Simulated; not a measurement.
# GeICl₃: one molecule under many settings, part 2 of 2

Gaussian basis; the settings change from run to run.

### Step 7. wPBEh/def2-TZVPP

Options: unrestricted orbitals, coordinates scaled by 1.05.

in.yaml

```yaml
crystal:
  periodic: [false, false, false]
  atoms:
    - {symbol: Cl, position_ang: [-1.473981, -0.679579, 1.544079]}
    - {symbol: Ge, position_ang: [0.012906, -0.064541, -0.000716]}
    - {symbol: Cl, position_ang: [2.045773, -0.643898, 0.711536]}
    - {symbol: Cl, position_ang: [-0.419846, -1.188251, -1.878350]}
    - {symbol: I, position_ang: [-0.112457, 2.498882, -0.420123]}
basis:
  gaussian: {orbitals: def2-TZVPP}
magnetization: {spin_polarized: true, initial_magnetization: 0}
hamiltonian: {xc: {name: wPBEh}}
output: {forces: true}
```

Run with:

```console
dft run in.yaml --threads 4 --pin off --events-out ev --progress --plain --max-ram 10444MiB
```

What it wrote:

```text
Functional definition: wPBEh
  name "wPBEh"
  cite "Heyd, Scuseria & Ernzerhof, J. Chem. Phys. 118, 8207 (2003) doi:10.1063/1.1564060"
  cite "Krukau, Vydrov, Izmaylov & Scuseria, J. Chem. Phys. 125, 224106 (2006) doi:10.1063/1.2404663"
  cite "Heyd & Scuseria, J. Chem. Phys. 120, 7274 (2004) doi:10.1063/1.1668634"
  cite "Ernzerhof & Perdew, J. Chem. Phys. 109, 3313 (1998) doi:10.1063/1.476928"
  cite "Perdew, Burke & Ernzerhof, Phys. Rev. Lett. 77, 3865 (1996) doi:10.1103/PhysRevLett.77.3865"
  parent pbe
  parameter a = 0.25
  parameter omega = 0.11/bohr
  exchange = wpbe_x - a*pbe_x_sr(omega) + a*exact_x_sr(omega)
  correlation = pbe_c
1794 factors; their error is unknown
80 factors; integrals over basis functions are off by at most 4.7e-7 eV
mean field evaluation 1: about -102173.0661 eV, gradient 2.0e1 eV
mean field evaluation 2: about -102170.7190 eV, gradient 3.3e1 eV
mean field evaluation 4: about -102174.4659 eV, gradient 9.0e-1 eV
mean field evaluation 8: about -102175.1205 eV, gradient 1.6e-1 eV
mean field evaluation 16: about -102175.1206 eV, gradient 3.3e-5 eV
mean field -102175.12064014 eV, -3754.8664267408 hartree, gradient 3.3e-5 eV, S^2 0.000000; 0 other end points of the search recorded, 0 dependent functions left out
the calculation of the forces begins
reference -102175.12068075 eV, -3754.8664282331 hartree; 54, 54 occupied and 170, 170 virtual orbitals, 1794 factors
Total energy: -102175.12068075 eV, -3754.8664282331 hartree
Atom 0 at    -1.473981    -0.679579     1.544079 Å, force     1.039541     0.416375    -1.077151 eV/Å
Atom 1 at     0.012906    -0.064541    -0.000716 Å, force     0.018502    -0.379271     0.062103 eV/Å
Atom 2 at     2.045773    -0.643898     0.711536 Å, force    -1.419849     0.391524    -0.495533 eV/Å
Atom 3 at    -0.419846    -1.188251    -1.878350 Å, force     0.303065     0.771928     1.314201 eV/Å
Atom 4 at    -0.112457     2.498882    -0.420123 Å, force     0.058742    -1.200556     0.196379 eV/Å
Dipole moment:    -0.013654     0.279806    -0.045809 e Å
```

It took 10 s on 4 threads of Arm Neoverse V2, shared host; peak memory 1.3 GiB.

Largest force 1.554 eV/Å, dipole 1.36 D, ⟨S²⟩ 0.000.

### Step 8. wB97/def2-mTZVP

Set apart from the defaults: unrestricted orbitals, a point charge of 2.00 e beside it, high accuracy.

in.yaml

```yaml
crystal:
  periodic: [false, false, false]
  atoms:
    - {symbol: Cl, position_ang: [-1.403792, -0.647218, 1.470551]}
    - {symbol: Ge, position_ang: [0.012292, -0.061468, -0.000682]}
    - {symbol: Cl, position_ang: [1.948356, -0.613236, 0.677654]}
    - {symbol: Cl, position_ang: [-0.399854, -1.131667, -1.788904]}
    - {symbol: I, position_ang: [-0.107102, 2.379888, -0.400117]}
basis:
  gaussian: {orbitals: def2-mTZVP, point_charges: [{charge: 2.00, position_ang: [4.793, 0.360, 0.911]}]}
magnetization: {spin_polarized: true, initial_magnetization: 0}
hamiltonian: {xc: {name: wB97}}
accuracy: high
```

Same command.

What it wrote:

```text
Functional definition: wB97
  name "wB97"
  cite "Chai & Head-Gordon, J. Chem. Phys. 128, 084106 (2008) doi:10.1063/1.2834918"
  cite "Becke, J. Chem. Phys. 107, 8554 (1997) doi:10.1063/1.475007"
  parameter omega = 0.4/bohr
  parameter cx1 = 1.13116
  parameter cx2 = -2.74915
  parameter cx3 = 12.0900
  parameter cx4 = -5.71642
  parameter css1 = -2.55352
  parameter css2 = 11.8926
  parameter css3 = -26.9452
  parameter css4 = 17.0927
  parameter cos1 = 3.99051
  parameter cos2 = -17.0066
  parameter cos3 = 1.07292
  parameter cos4 = 8.88211
  # The coefficients of nought are those of the uniform gas.
  exchange = spin_sum(e_x_unif_sr(omega)*poly(b97_u_x, 1, cx1, cx2, cx3, cx4)) + exact_x_lr(omega)
  correlation = spin_sum(e_c_pw_same_spin*poly(b97_u_same, 1, css1, css2, css3, css4))
      + integral(e_c_pw_opposite_spin*poly(b97_u_opposite, 1, cos1, cos2, cos3, cos4))
2469 factors; integrals over basis functions are off by at most 1.2e-8 eV
653 factors; integrals over basis functions are off by at most 1.7e-9 eV
mean field evaluation 1: about -102193.8065 eV, gradient 2.5e1 eV
mean field evaluation 2: about -102194.3340 eV, gradient 2.8e1 eV
mean field evaluation 4: about -102196.4524 eV, gradient 6.6e-1 eV
mean field evaluation 8: about -102196.4663 eV, gradient 2.5e-2 eV
mean field evaluation 16: about -102196.4663 eV, gradient 1.8e-5 eV
mean field -102196.46629573 eV, -3755.6508651153 hartree, gradient 3.5e-8 eV, S^2 0.000000; 0 other end points of the search recorded, 0 dependent functions left out
reference -102196.46629490 eV, -3755.6508650848 hartree; 54, 54 occupied and 84, 84 virtual orbitals, 2469 factors
Total energy: -102196.46629490 eV, -3755.6508650848 hartree
```

Wall time 30 s (4 threads of Arm Neoverse V2, shared host); peak memory 1.3 GiB.

⟨S²⟩ 0.000.

### Step 9. CAM-B3LYP/def2-TZVP

Edit in.yaml of step 8 so:

```diff
@@ -9,5 +9,4 @@
 basis:
-  gaussian: {orbitals: def2-mTZVP, point_charges: [{charge: 2.00, position_ang: [4.793, 0.360, 0.911]}]}
-magnetization: {spin_polarized: true, initial_magnetization: 0}
-hamiltonian: {xc: {name: wB97}}
-accuracy: high
+  gaussian: {orbitals: def2-TZVP}
+hamiltonian: {xc: {name: CAM-B3LYP}}
+output: {forces: true}
```

Launched as before.

What it wrote:

```text
Functional definition: CAM-B3LYP
  name "CAM-B3LYP"
  cite "Yanai, Tew & Handy, Chem. Phys. Lett. 393, 51 (2004) doi:10.1016/j.cplett.2004.06.011"
  cite "Iikura, Tsuneda, Yanai & Hirao, J. Chem. Phys. 115, 3540 (2001) doi:10.1063/1.1383587"
  cite "Becke, Phys. Rev. A 38, 3098 (1988) doi:10.1103/PhysRevA.38.3098"
  cite "Lee, Yang & Parr, Phys. Rev. B 37, 785 (1988) doi:10.1103/PhysRevB.37.785"
  cite "Vosko, Wilk & Nusair, Can. J. Phys. 58, 1200 (1980) doi:10.1139/p80-159"
  parameter alpha = 0.19
  parameter beta = 0.46
  parameter omega = 0.33/bohr
  parameter ac = 0.81
  # Exact exchange under (alpha + beta erf(omega r))/r, Becke's under what is left of 1/r.
  exchange = (1 - alpha - beta)*b88_x + beta*b88_x_sr(omega) + alpha*exact_x + beta*exact_x_lr(omega)
  correlation = (1 - ac)*vwn5_c + ac*lyp_c
1589 factors; their error is unknown
294 factors; integrals over basis functions are off by at most 1.2e-4 eV
mean field evaluation 1: about -102195.2490 eV, gradient 3.1e1 eV
mean field evaluation 2: about -102194.3605 eV, gradient 4.3e1 eV
mean field evaluation 4: about -102197.0616 eV, gradient 8.8e-1 eV
mean field evaluation 8: about -102197.5533 eV, gradient 1.5e-1 eV
mean field evaluation 16: about -102197.5533 eV, gradient 3.7e-5 eV
mean field -102197.55331156 eV, -3755.6908122101 hartree, gradient 3.7e-5 eV, S^2 0.000000; 0 other end points of the search recorded, 0 dependent functions left out
the calculation of the forces begins
reference -102197.55345028 eV, -3755.6908173081 hartree; 54, 54 occupied and 155, 155 virtual orbitals, 1589 factors
Total energy: -102197.55345028 eV, -3755.6908173081 hartree
Atom 0 at    -1.403792    -0.647218     1.470551 Å, force    -0.032175    -0.022686     0.035420 eV/Å
Atom 1 at     0.012292    -0.061468    -0.000682 Å, force    -0.001395     0.027898    -0.004520 eV/Å
Atom 2 at     1.948356    -0.613236     0.677654 Å, force     0.045236    -0.021982     0.017268 eV/Å
Atom 3 at    -0.399854    -1.131667    -1.788904 Å, force    -0.009141    -0.033966    -0.039884 eV/Å
Atom 4 at    -0.107102     2.379888    -0.400117 Å, force    -0.002524     0.050736    -0.008284 eV/Å
Dipole moment:    -0.010593     0.217142    -0.035554 e Å
```

It took 5.5 s on 4 threads of Arm Neoverse V2, shared host; peak memory 0.94 GiB.

Largest force 0.053 eV/Å, dipole 1.06 D.

### Step 10. r2SCANh/def2-TZVPD

This run has unrestricted orbitals, atoms shaken by 0.08 Å, D4 dispersion, the search for lower states set to full.

in.yaml

```yaml
crystal:
  periodic: [false, false, false]
  atoms:
    - {symbol: Cl, position_ang: [-1.343888, -0.630654, 1.566832]}
    - {symbol: Ge, position_ang: [0.007842, -0.080271, 0.026522]}
    - {symbol: Cl, position_ang: [1.992495, -0.557228, 0.550786]}
    - {symbol: Cl, position_ang: [-0.458638, -1.224445, -1.707233]}
    - {symbol: I, position_ang: [-0.141289, 2.332751, -0.556883]}
basis:
  gaussian: {orbitals: def2-TZVPD}
magnetization: {spin_polarized: true, initial_magnetization: 0}
hamiltonian: {xc: {name: r2SCANh}, dispersion: d4}
scf: {lower_state_search: full}
```

Launched as before.

What it wrote:

```text
Functional definition: r2SCANh
  name "r2SCANh"
  cite "Bursch, Neugebauer, Ehlert & Grimme, J. Chem. Phys. 156, 134105 (2022) doi:10.1063/5.0086040"
  cite "Furness, Kaplan, Ning, Perdew & Sun, J. Phys. Chem. Lett. 11, 8208 (2020) doi:10.1021/acs.jpclett.0c02405"
  cite "Furness, Kaplan, Ning, Perdew & Sun, J. Phys. Chem. Lett. 11, 9248 (2020) doi:10.1021/acs.jpclett.0c03077"
  parent r2scan
  parameter a = 0.1
  parameter k0 = 0.174
  parameter k1 = 0.065
  parameter a1 = 4.9479
  exchange = (1 - a)*r2scan_x(k0 = k0, k1 = k1, a1 = a1) + a*exact_x
  correlation = r2scan_c
1663 factors; their error is unknown
mean field evaluation 1: about -102192.0286 eV, gradient 1.8e1 eV
mean field evaluation 2: about -102191.2529 eV, gradient 2.5e1 eV
mean field evaluation 4: about -102192.9854 eV, gradient 8.7e-1 eV
mean field evaluation 8: about -102193.1916 eV, gradient 7.3e-2 eV
mean field evaluation 16: about -102192.2342 eV, gradient 1.8e1 eV
mean field -102193.19163324 eV, -3755.5305234884 hartree, gradient 2.4e-5 eV, S^2 0.000000; 0 other end points of the search recorded, 0 dependent functions left out
reference -102193.19166616 eV, -3755.5305246982 hartree; 54, 54 occupied and 197, 197 virtual orbitals, 1663 factors
Total energy: -102193.26225990 eV, -3755.5331189704 hartree
```

Wall time 19 s (4 threads of Arm Neoverse V2, shared host); peak memory 1.6 GiB.

⟨S²⟩ 0.000.

### Step 11. All runs side by side

```tsv
level	charge	multiplicity	geometry	functions	energy (eV)	time
wB97M-V/def2-TZVP	0	1	scaled	209	-102756.858	20 s
r2SCAN0/STO-3G	0	1	relaxed	72	-279518.332	5.5 s
PBE0/def2-SVP	0	3	relaxed	112	-102149.663	6 s
wB97X-V/ANO-RCC-VTZP	0	1	relaxed	213	-288410.393	34 s
SPW92/def2-mTZVP	0	1	relaxed	138	-101971.717	0.65 s
wPBEh/def2-TZVPP	0	1	scaled	224	-102175.121	10 s
wB97/def2-mTZVP	0	1	relaxed, point charge	138	-102196.466	30 s
CAM-B3LYP/def2-TZVP	0	1	relaxed	209	-102197.553	5.5 s
r2SCANh/def2-TZVPD	0	1	shaken	251	-102193.262	19 s
```

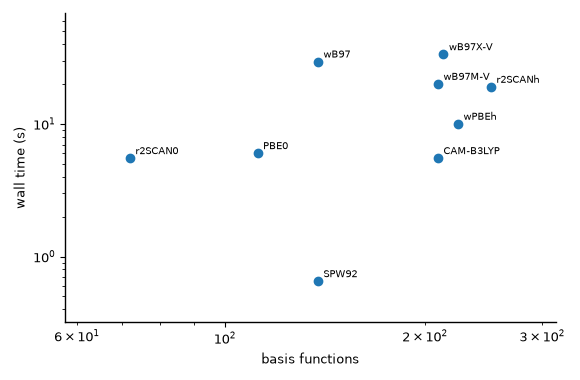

Wall time against the number of basis functions (shared host).

### Step 12. Results

The summary covers parts 1 to 2.

| quantity | value |
| --- | --- |
| runs | 9 |
| quickest | SPW92/def2-mTZVP, 0.65 s |
| slowest | wB97X-V/ANO-RCC-VTZP, 34 s |
| spread of total energies, same state and geometry | 186438.7 eV |
| dipole, same state and geometry | 1.02 to 1.28 D |

In words: wB97X-V/ANO-RCC-VTZP took 52 times as long as SPW92/def2-mTZVP. The jobs differ in tasks and options as well as level. Total energies at one charge and spin differ by 186439 eV between levels, so only differences within one level mean anything. Some of these runs are scalar-relativistic and others not, which shifts the totals of all-electron atoms past neon by several eV an atom and more; core potentials, where a basis has them, take the core out of the total altogether. At the PBE0-D4/def2-TZVP geometry and in the same state, the sound runs without point charges leave forces up to 0.34 eV/Å (r2SCAN0/STO-3G), against 1.6 eV/Å where the atoms were moved. At that geometry and state the dipole changes by 25 % between the lowest and highest value.
